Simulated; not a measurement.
# Single-point calculation, with input and output: MnSi (part 1 of 2)

System: MnSi (16 atoms in the cell).
Method: DFT r2SCAN, scalar-relativistic, plane waves, PAW, spin-polarised.

The structure derives from an entry of the Crystallography Open Database. Figures and captions count atoms from 1; the log counts them from 0 in places.

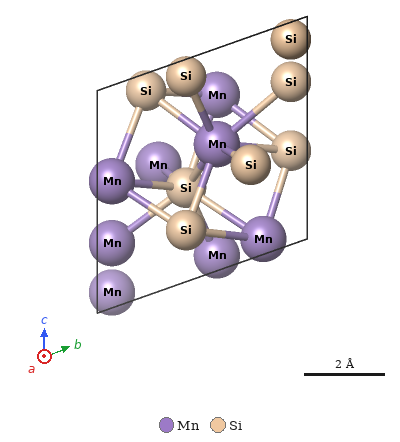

Figure 1. The structure (ball-and-stick view of the cell of the calculation, along the a axis). Near neighbours in the crystal (not all of them lie inside the picture): Mn has 7 Si at 2.32 to 2.53 Å; Si has 7 Mn at 2.32 to 2.53 Å.

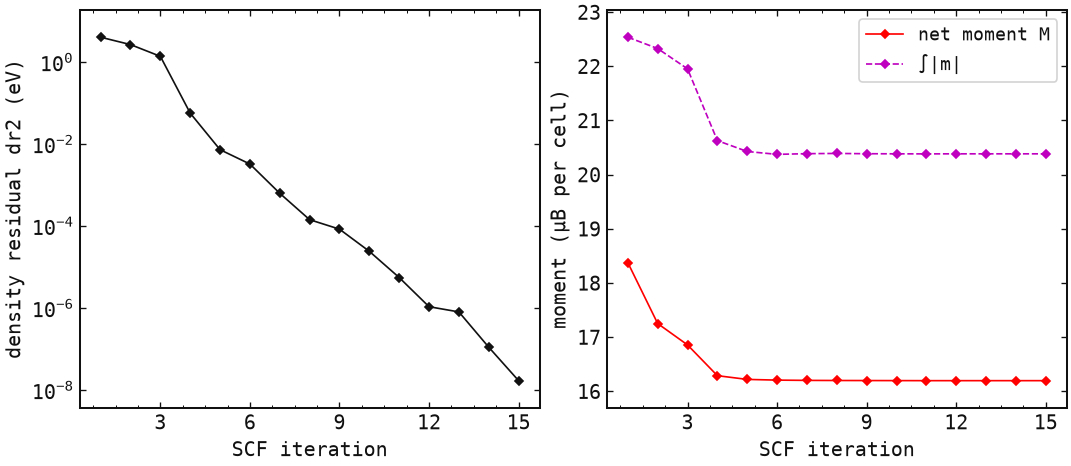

Figure 2. Convergence of the self-consistent field: density residual dr2 and magnetic moment against the SCF iteration. The residual falls at every step. The net moment goes from 18.4 to 16.2 μB per cell.

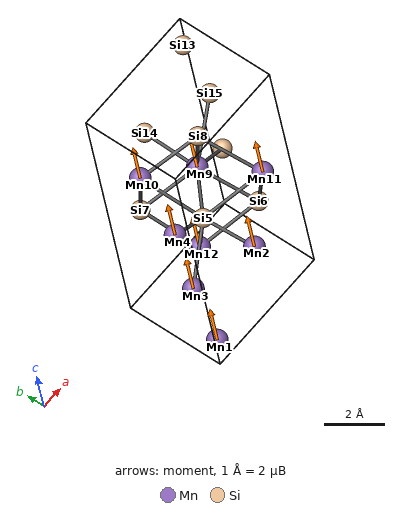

Figure 3. Magnetic moments of the sites as orange arrows (ball-and-stick view of the cell of the calculation, seen slightly off an axis; atoms are numbered from 1 in the order of the input); small moments hardly show. The run is collinear, so the axis drawn is arbitrary. Site moments: all 8 Mn atoms (2.19 μB); all 8 Si atoms (−0.13 μB). They are counted near the atoms and needn't add up to the moment of the cell.

The input that produced these results follows, with the program's output.

## Input
```yaml
crystal:
  lattice:
    - [0.0, 4.5560329026, 4.5560329026]
    - [4.5560329026, 0.0, 4.5560329026]
    - [4.5560329026, 4.5560329026, 0.0]
  atoms:
    - { symbol: Mn, position: [0.0695888703, 0.0695888703, 0.0695888703], spin: 3.5 }
    - { symbol: Mn, position: [0.5695888703, 0.0695888703, 0.2912333892], spin: 3.5 }
    - { symbol: Mn, position: [0.2912333892, 0.5695888703, 0.0695888703], spin: 3.5 }
    - { symbol: Mn, position: [0.0695888703, 0.2912333892, 0.5695888703], spin: 3.5 }
    - { symbol: Si, position: [0.4226954891, 0.4226954891, 0.4226954891] }
    - { symbol: Si, position: [-0.0773045109, 0.4226954891, 0.2319135326] }
    - { symbol: Si, position: [0.2319135326, -0.0773045109, 0.4226954891] }
    - { symbol: Si, position: [0.4226954891, 0.2319135326, -0.0773045109] }
    - { symbol: Mn, position: [0.5695888703, 0.5695888703, 0.5695888703], spin: 3.5 }
    - { symbol: Mn, position: [1.0695888703, 0.5695888703, 0.7912333892], spin: 3.5 }
    - { symbol: Mn, position: [0.7912333892, 1.0695888703, 0.5695888703], spin: 3.5 }
    - { symbol: Mn, position: [0.5695888703, 0.7912333892, 1.0695888703], spin: 3.5 }
    - { symbol: Si, position: [0.9226954891, 0.9226954891, 0.9226954891] }
    - { symbol: Si, position: [0.4226954891, 0.9226954891, 0.7319135326] }
    - { symbol: Si, position: [0.7319135326, 0.4226954891, 0.9226954891] }
    - { symbol: Si, position: [0.9226954891, 0.7319135326, 0.4226954891] }
basis:
  ecutwfc: 500
  ecutrho_ratio: 4
kpoints:
  mp_grid: { grid: [6, 6, 6] }
hamiltonian:
  xc: r2scan
scf:
  occupations: { method: gaussian, width: 0.05 }
  lower_state_search: "off"
output:
  forces: true
  stress: true
  eigenvalues: true
  populations: true
magnetization:
  spin_polarized: true
```

Run as:
```bash
dft run input.yaml --threads 2 --pin off --max-ram 5120MiB --backend cpu --events-out ev --progress --plain --runs-dir out
```

## What the program printed
```
Engine: dft, aarch64-unknown-linux-gnu
Pseudopotentials: kind: paw
Pseudopotential: Mn, paw, valence charge 15, recommended cutoff 500 eV (meta_gga), Mn.paw
Pseudopotential: Si, paw, valence charge 4, recommended cutoff 500 eV (meta_gga), Si.paw
Functional definition: r2SCAN
  parameter k0 = 0.174
  parameter k1 = 0.065
  parameter a1 = 4.9479
  exchange = r2scan_x(k0 = k0, k1 = k1, a1 = a1)
  correlation = r2scan_c
Crystal: 16 atoms, lattice volume = 189.143 Å³
Basis set: ecut = 500 eV, 4909 PW (Γ), exchange–correlation on 192×192×192 points (64 copies of the dense FFT grid, shifted against one another)
Bands: 108, of which v1, the nominal top of the filled ones, is band 76 counted from 1 (75 counted from 0)
Symmetry: 24 space group operations
Space group: P213 (ITA 198), of the structure as read, at distance tolerance 5.7e-5 Å
Magnetic group: BNS 198.9 (UNI 1511), of the structure as read, at distance tolerance 5.7e-5 Å
k-points: 18 of 216 (time reversal used)
Non-local potential: Mn, projectors of the file, l = 0: 3, l = 1: 2, l = 2: 3, l = 3: 1
Non-local potential: Si, projectors of the file, l = 0: 2, l = 1: 2, l = 2: 2
PAW form: soft (Blöchl's): semilocal exchange-correlation on the pseudo side does not see the compensation charge
PAW frozen core: Mn, regenerated for the run's functional (the file was generated under x = pbe(κ = 0.804, μ = 0.2195149727645171), c = pbe(β = 0.06672455060314922))
PAW frozen core: Si, regenerated for the run's functional (the file was generated under x = pbe(κ = 0.804, μ = 0.2195149727645171), c = pbe(β = 0.06672455060314922))
PAW one-centre angular grid: Mn, 590 points (default); XC on 160 Gauss nodes
PAW one-centre angular grid: Si, 302 points (default); XC on 160 Gauss nodes
Initial density: superposition of atomic densities (chi_scale 0.1, normalization cell)
Starting moments: Σ|m| = 28 μB on 8 of 16 sites
Initial wavefunctions: pseudopotential atomic-orbital guess
Functional: x = r2scan, c = r2scan; τ floored in thin density (d = 2e-4 eV/Å³)
iter 1 solved again at ethr=2.64e-3 eV; its pass at ethr=3.10e-3 eV (dr2=4.02e0 eV) is discarded
```

Time and hardware: the r2SCAN single point behind this (16 atoms in its input) took 2.5 min of wall time on 2 threads of Arm Neoverse V1, with a peak memory of 1.4 GiB. The host was shared, so the time is rough. The program was a development build.
